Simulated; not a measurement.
# Angle-resolved view of bilayer GaSe, part 3 of 3

Wanted: the bands by layer, the work function or ionisation potential, and valence spectra of bilayer GaSe.

What experiments report for this system:
- Band energy, valence band maximum against Fermi level, 3 tetralayers: -1.3 eV (ARPES, 60 eV photons; MBE grown on bilayer graphene; 300 K; relative to Fermi level, so depends on doping and band alignment with the graphene substrate). “Tunable Quasiparticle Band Gap in Few Layer GaSe/graphene Van der Waals Heterostructures”, 2017, arxiv:1707.01288.

DFT, PBEsol, plane-wave PAW, default files, scalar-relativistic (the session's first sound run).

So far, gap on the k-mesh (eV): step 2 (the crystal that the slab is cut from) 1.11.

### Step 4. Layer-resolved bands, DOS and potential (continued)

Simulated valence spectra by photon energy, shown to 13 eV, since a deeper line would dwarf them at some energies; the 100 % can be that line's tail at the edge; this run's widths, added to any smearing of the DOS itself: Gaussian 0.3 eV, Lorentzian 0.2 eV plus 0.08 an eV of depth. Table of intensity by binding energy, zero at the valence-band maximum; values in % of the maximum within 13 eV:

| binding energy (eV) | 21.2 eV | 150 eV | 400 eV | 1486.7 eV | 8047.8 eV |
| --- | --- | --- | --- | --- | --- |
| 0 | 11.7 | 2.37 | 3.51 | 8.94 | 8.93 |
| 2 | 98.4 | 10.6 | 20.1 | 64.8 | 64.8 |
| 4 | 43.0 | 6.80 | 11.4 | 34.1 | 38.7 |
| 6 | 20.2 | 6.83 | 9.52 | 25.1 | 37.3 |
| 8 | 3.72 | 7.00 | 7.47 | 10.2 | 11.5 |
| 10 | 0.776 | 13.2 | 13.2 | 12.4 | 9.13 |
| 12 | - | 46.9 | 47.7 | 55.5 | 67.7 |

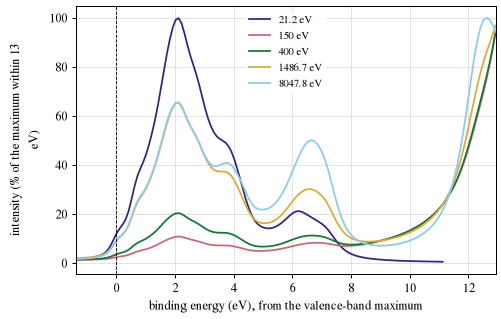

Intensity, plotted against binding energy.

Maxima picked by a test of local sharpness, so broad peaks and shoulders can be missing; peaks within 0.45 eV of a curve's cut are left out. Valence peaks, by row:

| photon energy (eV) | binding energy (eV) | height (% of the maximum within 13 eV) | main shell | its share (%) |
| --- | --- | --- | --- | --- |
| 21.2 | 6.198 | 21.15 | Se 4p | 93.7 |
| 21.2 | 2.098 | 100 | Se 4p | 95.65 |
| 150 | 14.65 | 517.9 | Ga 3d | 99.67 |
| 150 | 2.098 | 10.79 | Se 4p | 63.1 |
| 400 | 14.65 | 503.6 | Ga 3d | 99.45 |
| 400 | 6.648 | 11.2 | Ga 3d | 39.91 |
| 400 | 2.098 | 20.35 | Se 4p | 75.26 |
| 1487 | 14.65 | 377.1 | Ga 3d | 96.86 |
| 1487 | 6.598 | 30.15 | Ga 4s | 36.95 |
| 1487 | 2.098 | 65.65 | Se 4p | 84.22 |
| 8048 | 14.6 | 76.82 | Ga 3d | 61.09 |
| 8048 | 12.6 | 100 | Se 4s | 88.19 |
| 8048 | 6.648 | 50.09 | Ga 4s | 56.01 |
| 8048 | 3.748 | 40.81 | Se 4p | 61.12 |
| 8048 | 2.098 | 65.5 | Se 4p | 79.33 |

The planar mean, electrostatic potential oscillates, so the rows of the table below give means over windows of 2.5 Å about each position, cut where the curve ends. Its maxima inside the range that stand out by 2 % of the span (Å: eV): 10.0: 2.43, 13.9: 4.41, 17.8: 2.43. Its minima: 8.2: -6.65, 11.7: -6.71, 16.0: -6.71, 19.5: -6.65.

From the valence-band maximum. The planar mean, electrostatic potential by z; means over each step:

| z (Å) | planar mean, electrostatic potential (eV) |
| --- | --- |
| 0.0 | 5.38 |
| 2.5 | 5.38 |
| 5.0 | 5.28 |
| 7.5 | -2.23 |
| 10.0 | -1.18 |
| 12.5 | -2.34 |
| 15.0 | -1.43 |
| 17.5 | -1.27 |
| 20.0 | -3.05 |
| 22.5 | 5.18 |
| 25.0 | 5.38 |
| 27.5 | 5.38 |

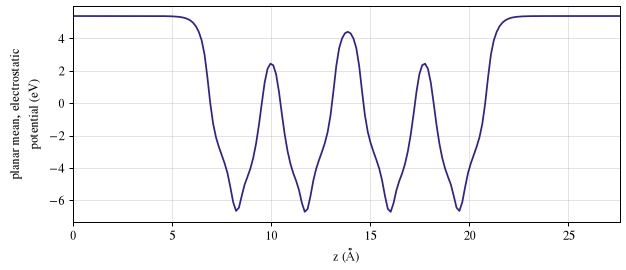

Planar mean, electrostatic potential against z.

Shapes are the site's partial DOS without matrix elements, which overweights lines from ligand s bands. The intensity by emission energy less the core level's binding energy, zero at the valence-band maximum; read off at these points; 7 of 10 lines; values in % of the unpolarised maximum:

| emission energy less the core level's binding energy (eV) | Se K-beta valence | Se K-beta valence, E along x | Se K-beta valence, E along y | Se K-beta valence, E along z | Se L3-N1 | Ga K-beta valence | Ga K-beta valence, E along x |
| --- | --- | --- | --- | --- | --- | --- | --- |
| -16.0 | 2.35 | 2.37 | 2.37 | 2.30 | 19.2 | 8.42 | 8.71 |
| -15.0 | 3.01 | 3.07 | 3.07 | 2.89 | 37.0 | 13.8 | 14.3 |
| -14.0 | 3.56 | 3.69 | 3.69 | 3.31 | 62.3 | 21.4 | 22.3 |
| -13.0 | 4.02 | 4.22 | 4.22 | 3.61 | 96.4 | 28.5 | 31.2 |
| -12.0 | 4.55 | 4.82 | 4.82 | 4.01 | 81.0 | 25.3 | 28.6 |
| -11.0 | 5.50 | 5.88 | 5.88 | 4.73 | 36.1 | 16.4 | 17.8 |
| -10.0 | 7.35 | 8.01 | 8.01 | 6.04 | 17.0 | 12.2 | 11.8 |
| -9.0 | 10.9 | 12.2 | 12.2 | 8.36 | 10.4 | 12.5 | 10.4 |
| -8.0 | 17.8 | 20.4 | 20.4 | 12.6 | 9.13 | 17.7 | 12.5 |
| -7.0 | 27.9 | 32.1 | 32.1 | 19.5 | 12.6 | 28.9 | 17.7 |
| -6.0 | 37.1 | 41.4 | 41.4 | 28.4 | 12.0 | 37.6 | 24.9 |
| -5.0 | 48.5 | 50.2 | 50.2 | 45.1 | 9.77 | 48.2 | 41.1 |
| -4.0 | 69.6 | 67.4 | 67.4 | 74.1 | 9.51 | 75.8 | 72.8 |
| -3.0 | 92.5 | 86.3 | 86.3 | 105 | 8.01 | 96.5 | 95.8 |
| -2.4 | 99.8 | 91.1 | 91.1 | 117 | 7.53 | 100.0 | 96.8 |
| -2.3 | 100.0 | 91.0 | 91.0 | 118 | 7.44 | 99.7 | 95.6 |
| -2.1 | 99.3 | 89.8 | 89.8 | 118 | 7.21 | 98.4 | 92.0 |
| -2.0 | 98.4 | 88.7 | 88.7 | 118 | 7.06 | 97.2 | 89.6 |
| -1.0 | 73.5 | 63.1 | 63.1 | 94.4 | 4.37 | 70.0 | 53.3 |
| 0.0 | 42.1 | 33.7 | 33.7 | 58.9 | 2.32 | 36.4 | 24.9 |
| 1.0 | 22.3 | 18.0 | 18.0 | 30.9 | 1.37 | 17.6 | 12.8 |

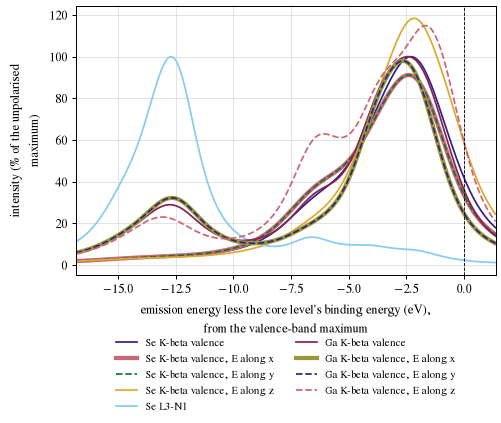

Intensity, plotted against emission energy less the core level's binding energy.

Window up to 5.0 eV. Shell moments, by row:

| element | shell | occupied states an atom | centre of occupied part (eV) | rms width of occupied part (eV) | centre up to the window's top (eV) | rms width up to the window's top (eV) |
| --- | --- | --- | --- | --- | --- | --- |
| Se | 4s | 1.708 | -11.97 | 2.928 | -10.48 | 5.336 |
| Se | 4p | 4.305 | -3.12 | 2.069 | -1.832 | 3.207 |
| Ga | 4s | 1.152 | -6.66 | 3.113 | -3.25 | 5.282 |
| Ga | 4p | 1.785 | -4.984 | 4.2 | -0.487 | 5.341 |
| Ga | 3d | 9.988 | -14.57 | 0.7329 | -14.55 | 0.8786 |

Shapes are the site's partial DOS without matrix elements, which overweights lines from ligand s bands. Emission peaks, by row:

| line | energy (eV) | height (%) |
| --- | --- | --- |
| Se K-beta valence | -2.298 | 100 |
| Se K-beta valence, E along x | -2.398 | 91.17 |
| Se K-beta valence, E along y | -2.398 | 91.17 |
| Se K-beta valence, E along z | -2.148 | 118.4 |
| Se L3-N1 | -12.7 | 100 |
| Se L3-N1 | -6.598 | 13.41 |
| Ga K-beta valence | -12.75 | 28.96 |
| Ga K-beta valence | -2.448 | 100 |
| Ga K-beta valence, E along x | -12.65 | 32.24 |
| Ga K-beta valence, E along x | -2.648 | 97.96 |
| Ga K-beta valence, E along y | -12.65 | 32.24 |
| Ga K-beta valence, E along y | -2.648 | 97.96 |
| Ga K-beta valence, E along z | -13.1 | 23.05 |
| Ga K-beta valence, E along z | -6.098 | 62.98 |
| Ga K-beta valence, E along z | -1.648 | 114.9 |
| Ga L3-N1 | -13.15 | 17.49 |
| Ga L3-N1 | -6.698 | 100 |

The spectra weight each projected shell by its atomic cross section (Dirac–Hartree–Slater) and angular factor, for unpolarised light with the analyser at 54.7° from the beam. Broadening, on top of any smearing of the DOS itself: a Gaussian of 0.3 eV and a Lorentzian of 0.2 eV plus 0.08 times the binding energy (full widths), Fermi edge at 300 K. Each atom is damped by exp[−depth/(λ cos θ)], θ = 45° from the normal, λ from the universal curve. Curves are cut 10 eV under the photon energy, above any shell that the free atom's threshold puts out of reach, or at the lower edge of the window: 11.2 eV at 21.2 eV, 16.8 eV at 150 eV, 16.8 eV at 400 eV, 16.8 eV at 1486.7 eV and 16.8 eV at 8047.8 eV. Dipole terms alone, which is rough above 3 keV; no background, satellites or final-state effects.

Share of each shell in the spectrum's area (%), by photon energy:

| shell | 21.2 eV | 150 eV | 400 eV | 1486.7 eV | 8047.8 eV |
| --- | --- | --- | --- | --- | --- |
| Se 4s | 0.0 | 1.3 | 2.0 | 9.0 | 42.5 |
| Se 4p | 94.6 | 1.7 | 3.9 | 14.7 | 24.4 |
| Ga 4s | 0.1 | 0.4 | 0.7 | 3.3 | 14.3 |
| Ga 4p | 5.3 | 0.2 | 0.5 | 1.9 | 2.6 |
| Ga 3d | 0.0 | 96.3 | 92.9 | 71.2 | 16.2 |

Regions along c: top from 17.7 to 24.1 Å, middle from 11.5 to 16.2 Å.

States with weight above 0.08 nearest the zero at K of the zone, within the window kept, -7.2 to 5.0 eV (levels that the program groups as degenerate share a row):

| E (eV) | weight, total | weight, top | weight, middle |
| --- | --- | --- | --- |
| -4.41 | 1.00 | 0.31 | 0.27 |
| -4.12 | 1.00 | 0.38 | 0.21 |
| -3.95 | 1.00 | 0.19 | 0.48 |
| -2.77 | 2.00 | 0.35 | 0.79 |
| -2.18 | 2.00 | 0.71 | 0.30 |
| -1.75 | 2.00 | 0.45 | 0.70 |
| 1.79 | 1.00 | 0.21 | 0.23 |
| 2.21 | 1.00 | 0.28 | 0.15 |
| 3.02 | 2.00 | 0.49 | 0.57 |
| 4.29 | 2.00 | 0.51 | 0.39 |

States with weight above 0.08 nearest the zero at Γ of the zone, within the window kept, -7.2 to 5.0 eV (levels that the program groups as degenerate share a row):

| E (eV) | weight, total | weight, top | weight, middle |
| --- | --- | --- | --- |
| -1.14 | 2.00 | 0.11 | 1.54 |
| -1.01 | 2.00 | 0.64 | 0.61 |
| -0.98 | 1.00 | 0.24 | 0.32 |
| -0.93 | 2.00 | 0.89 | 0.21 |
| -0.86 | 2.00 | 0.36 | 1.11 |
| -0.06 | 1.00 | 0.29 | 0.30 |
| 1.47 | 1.00 | 0.27 | 0.34 |
| 2.08 | 1.00 | 0.28 | 0.30 |
| 2.46 | 1.00 | 0.15 | 0.53 |
| 2.57 | 1.00 | 0.27 | 0.36 |

States with weight above 0.08 nearest the zero at M of the zone, within the window kept, -7.2 to 5.0 eV (levels that the program groups as degenerate share a row):

| E (eV) | weight, total | weight, top | weight, middle |
| --- | --- | --- | --- |
| -2.38 | 1.00 | 0.32 | 0.27 |
| -2.21 | 1.00 | 0.41 | 0.16 |
| -2.15 | 1.00 | 0.10 | 0.51 |
| -2.08 | 1.00 | 0.18 | 0.53 |
| -1.94 | 1.00 | 0.34 | 0.16 |
| -1.64 | 1.00 | 0.25 | 0.26 |
| 1.55 | 1.00 | 0.19 | 0.47 |
| 1.65 | 1.00 | 0.23 | 0.27 |
| 2.00 | 1.00 | 0.35 | 0.14 |
| 2.08 | 1.00 | 0.26 | 0.33 |

The largest force component on a free atom is 0.090 eV/Å. The relaxation held a dispersion term that this run leaves out, so the two needn't agree; the term doesn't enter the levels.

### Step 5. With spin–orbit coupling

This step: DFT, PBEsol, plane-wave PAW, default files, with spin-orbit coupling.

Spin–orbit coupling splits and shifts levels of heavy atoms, so the bands are solved again with spinors.

Contents of input.yaml:

```yaml
crystal:
  lattice:
    - [3.742, 0.0, 0.0]
    - [-1.871, 3.240667061, 0.0]
    - [0.0, 0.0, 27.7352]
  atoms:
    - { symbol: Se, position: [0.3333333333, 0.6666666667, 0.7246854666] }
    - { symbol: Ga, position: [0.6666666667, 0.3333333333, 0.6827612039] }
    - { symbol: Ga, position: [0.6666666667, 0.3333333333, 0.5957925062] }
    - { symbol: Se, position: [0.3333333333, 0.6666666667, 0.5539719069] }
    - { symbol: Se, position: [0.6666666667, 0.3333333333, 0.4460280931] }
    - { symbol: Ga, position: [0.3333333333, 0.6666666667, 0.4042074938] }
    - { symbol: Ga, position: [0.3333333333, 0.6666666667, 0.3172387961] }
    - { symbol: Se, position: [0.6666666667, 0.3333333333, 0.2753145334] }
kpoints:
  mp_grid: { grid: [12, 12, 1] }
  band_path:
    path:
      - [0.3333333333333, 0.3333333333333, 0.0]
      - [0.0, 0.0, 0.0]
      - [0.5, 0.0, 0.0]
      - [0.3333333333333, 0.3333333333333, 0.0]
    npoints: 20
scf:
  occupations: { method: fermi_dirac, width: 0.02 }
  n_extra_bands: 22
hamiltonian:
  xc: pbesol
  pseudopotentials: { kind: paw_fr }
output:
  forces: true
  write_potential: true
  volumetric_format: []
  fatbands: true
magnetization:
  noncollinear: true
  spin_orbit: true
```

Started as:

```console
$ dft run input.yaml --threads 4 --pin off --max-ram 12288MiB --backend cpu --events-out ev --progress --plain --runs-dir out
```

Numbers of over 12 decimals in the logs are rounded to 6 here.

Output:

```text
[...]
non-collinear run that drives no moment, with spin-orbit: no starting moment large enough to seed its density (crystal.atoms[].spin), no starting occupations that ask for one, no magnetisation constraint and no magnetic field, so the semilocal B_xc is pinned to zero
Crystal: 8 atoms, lattice volume = 336.333 Å³
Basis set: ecut = 420 eV, 6597 PW (Γ), exchange–correlation on 54×54×384 points (8 copies of the dense FFT grid, shifted against one another)
Bands: 138, of which v1, the nominal top of the filled ones, is band 116 counted from 1 (115 counted from 0)
Symmetry: 12 space group operations + 12 with time reversal
[...]
k-points: 19 of 144
Projection manifold: j_resolved (fully-relativistic pseudo-atomic orbitals)
[...]
SCF iter   1: F=—  HF=-36675.515563 eV  |F-HF|=—  |Δ(HF+E_count)|=         —  Δρ=2.46e-2  dr2=2.04e0  dr2_m=0.00e0 (ungated)  ethr=1.76e-3  |M|=0.00e0 ∫|m|=0.00e0 μB  |m|>n=0.0e0 m-floor=0.0e0 τ_xc=0.0e0  β_m=0.30  ⟨swp⟩=2.4  Hψ=7732  notcnv=0
[...]
spin=Noncollinear: Resta preconditioning applied to the charge; magnetization (m_x, m_y, m_z) channels mix plain (no charge-response kernel on spin).
SCF iter   2: F=—  HF=-36675.155958 eV  |F-HF|=—  |Δ(HF+E_count)|=   3.60e-1  Δρ=1.75e-2  dr2=9.19e-1  dr2_m=0.00e0 (ungated)  ethr=1.76e-3  |M|=0.00e0 ∫|m|=0.00e0 μB  |m|>n=0.0e0 m-floor=0.0e0 τ_xc=0.0e0  β_m=0.56  ⟨swp⟩=2.1  Hψ=1522  notcnv=0
[...]
SCF iter  10: F=-36674.966158 eV  HF=-36674.966158 eV  |F-HF|=1.08e-8  |Δ(HF+E_count)|=   7.20e-8  Δρ=3.17e-6  dr2=2.62e-8  dr2_m=0.00e0 (ungated)  ethr=8.62e-11  |M|=0.00e0 ∫|m|=0.00e0 μB  |m|>n=0.0e0 m-floor=0.0e0 τ_xc=0.0e0  ⟨swp⟩=17.1  Hψ=11643  notcnv=0
SCF 1 converged in 10 iterations: F = -36674.966158 eV  dr2 = 2.62e-8
  Residual-converged pass: ⟨swp⟩=3.1  Hψ=2313  notcnv=0  max |occ|·‖R‖ = 7.1e-9 eV (tolerance 1.0e-8 eV)  dr2=2.62e-8  dr2_m=0.00e0 (ungated)  dr2_onsite=2.04e-8  max |Δocc| = 3.2e-24
[...]
SCF converged after 10 iterations
Magnetization: |M| = 0.0000 μB,  M = (+0.0000, +0.0000, +0.0000) μB
Absolute magnetization: 0.0000 μB (∫|m|)
  site 0: m = (+0.0000, +0.0000, +0.0000) μB, |m| = 0.0000 μB  (R = 1.01 Å)
  site 1: m = (+0.0000, +0.0000, +0.0000) μB, |m| = 0.0000 μB  (R = 0.99 Å)
  site 2: m = (+0.0000, +0.0000, +0.0000) μB, |m| = 0.0000 μB  (R = 0.99 Å)
  site 3: m = (+0.0000, +0.0000, +0.0000) μB, |m| = 0.0000 μB  (R = 1.01 Å)
  site 4: m = (+0.0000, +0.0000, +0.0000) μB, |m| = 0.0000 μB  (R = 1.01 Å)
  site 5: m = (+0.0000, +0.0000, +0.0000) μB, |m| = 0.0000 μB  (R = 0.99 Å)
  site 6: m = (+0.0000, +0.0000, +0.0000) μB, |m| = 0.0000 μB  (R = 0.99 Å)
  site 7: m = (+0.0000, +0.0000, +0.0000) μB, |m| = 0.0000 μB  (R = 1.01 Å)
Free energy (F): -36674.966158 eV
[...]
Internal energy: -36674.966158 eV  (E = F + TS)
E sigma→0 (E₀):  -36674.966158 eV
Fermi energy:    2.540216 eV
[...]
--- Forces (eV/Å), atoms counted from 1 ---
  atom   1  Se     0.00000000    -0.00000000     0.09076276
  atom   2  Ga     0.00000000     0.00000000     0.05587386
  atom   3  Ga     0.00000000     0.00000000     0.01512474
  atom   4  Se     0.00000000    -0.00000000    -0.02066037
  atom   5  Se     0.00000000     0.00000000     0.02066037
  atom   6  Ga    -0.00000000    -0.00000000    -0.01512474
  atom   7  Ga     0.00000000    -0.00000000    -0.05587386
  atom   8  Se     0.00000000     0.00000000    -0.09076276
  max |Σ_I F_I| component: 4.16e-17 eV/Å
--- Band table (eV; the first three rows and the last of 19) ---
  k-point 0: bands = [... 112 lower, 1.0604, 1.0604, 1.7480, 1.7480, 3.2471, 3.2471, 3.8595, 3.8595, ... 18 higher]
  k-point 1: bands = [... 112 lower, 1.0998, 1.0998, 1.7969, 1.7969, 3.7933, 3.7933, 4.2286, 4.2286, ... 18 higher]
  k-point 2: bands = [... 112 lower, 1.1471, 1.1471, 1.6843, 1.6843, 4.4472, 4.4472, 4.5326, 4.5326, ... 18 higher]
  k-point 18: bands = [... 112 lower, 0.0166, 0.0166, 0.0593, 0.0593, 3.5719, 3.5719, 3.9852, 3.9852, ... 18 higher]
```

Run time: 4.7 min. Hardware: 4 threads of Intel Xeon Platinum 8175M at 2.50GHz (Skylake/Cascade Lake), shared host; peak memory 4.1 GiB; 19 min of CPU time.

This step gave:

```yaml
free_energy: -36674.9662 eV
fermi_energy: 2.540 eV
gap_on_the_k_mesh: 1.450 eV
gap_on_the_path: 1.450 eV
least_direct_gap_on_the_path: 1.499 eV
valence_top_on_path: 5.00e-4 eV
ionisation_potential_upper_face: 5.356 eV
upper_vacuum_level_less_the_lowest_empty_level_kohn_sham_affinity: 3.906 eV
ionisation_potential_lower_face: 5.356 eV
```

The electronic bands at the labelled points (eV, zero at the valence-band maximum; v1 is the highest filled band, c1 the lowest empty one):

| point | v4 | v3 | v2 | v1 | c1 | c2 | c3 | c4 |
| --- | --- | --- | --- | --- | --- | --- | --- | --- |
| K | -1.78 | -1.78 | -1.74 | -1.74 | 1.77 | 1.77 | 2.19 | 2.19 |
| Γ | -0.74 | -0.74 | -0.05 | -0.05 | 1.45 | 1.45 | 2.06 | 2.06 |
| M | -1.93 | -1.93 | -1.65 | -1.65 | 1.53 | 1.53 | 1.62 | 1.62 |
| K | -1.78 | -1.78 | -1.74 | -1.74 | 1.77 | 1.77 | 2.19 | 2.19 |

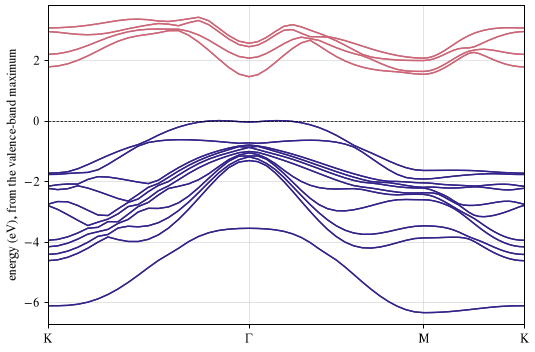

Electronic bands along the path; lines of filled and empty bands in two colours.

The two runs compared:

| quantity | this run | base run | difference |
| --- | --- | --- | --- |
| ionisation potential, upper face (eV) | 5.3563 | 5.3768 | -0.0205 |
| upper vacuum level less the lowest empty level (Kohn–Sham affinity) (eV) | 3.9061 | 3.9104 | -0.00430 |
| gap on the k-mesh (eV) | 1.4503 | 1.4664 | -0.0161 |

The path shows an indirect gap of 1.45 eV (valence top between K and Γ, conduction bottom at Γ). The least direct gap is 1.50 eV.

### Step 6. Outcome

- ionisation potential: 5.38 eV
- electron affinity (Kohn–Sham): 3.91 eV

**Reading.** The valence top of bilayer GaSe lies 5.38 eV below the vacuum and the lowest empty level 3.91 eV without spin–orbit coupling (5.36 and 3.91 eV with it). The gap on the path is indirect, from a point between K and Γ to Γ; with spin–orbit coupling it is indirect, from a point between K and Γ to Γ, 1.45 eV. The scalar-relativistic gap is 0.35 eV wider than in the crystal as given, the usual direction, since the bands that disperse along the stacking narrow in few sheets; relaxation of the sheet may add to it. At 21.2 eV the valence spectrum has its highest listed peak within 10.8 eV at 2.1 eV (Se 4p). At 1486.7 eV the valence spectrum has its highest listed peaks within 13 eV at 2.1 eV (Se 4p) and 6.6 eV (mixed, Ga 4s leading), and the deeper Ga 3d line at 14.6 eV is higher still (without the spin–orbit splitting that a measurement shows). The shell named is the one with most of the intensity, cross sections included, not always the one with most states there. In the main run, from 1486.7 eV towards hard X-rays the Se 4s share grows by 33 points, as its cross section falls more slowly with photon energy than those of the shells it gains on. With spin-orbit coupling on, the ionisation potential moves from 5.38 to 5.36 eV. No difference from the measured values is worked out, since they weren't matched one to one with these outputs. Semilocal functionals put filled localised shells such as Ga 3d too near the top of the filled states. The affinity uses the Kohn–Sham gap, which is too small, so the true affinity is lower and the true ionisation potential usually higher.

[Logs are printed without paths, hosts, clocks, repeated set-up lines and the standing remarks that a program may print on its own settings, such as how far it seeks lower states.]

[Hosts, paths, dates, database ids (printed as entryN), source tags and the programs' standing remarks are cut or masked in the printed files.]

[Maps of the electrostatic potential energy from the program leave out the sawtooth potential of an applied field or a dipole correction, so their vacuum need not be flat; work functions include it.]
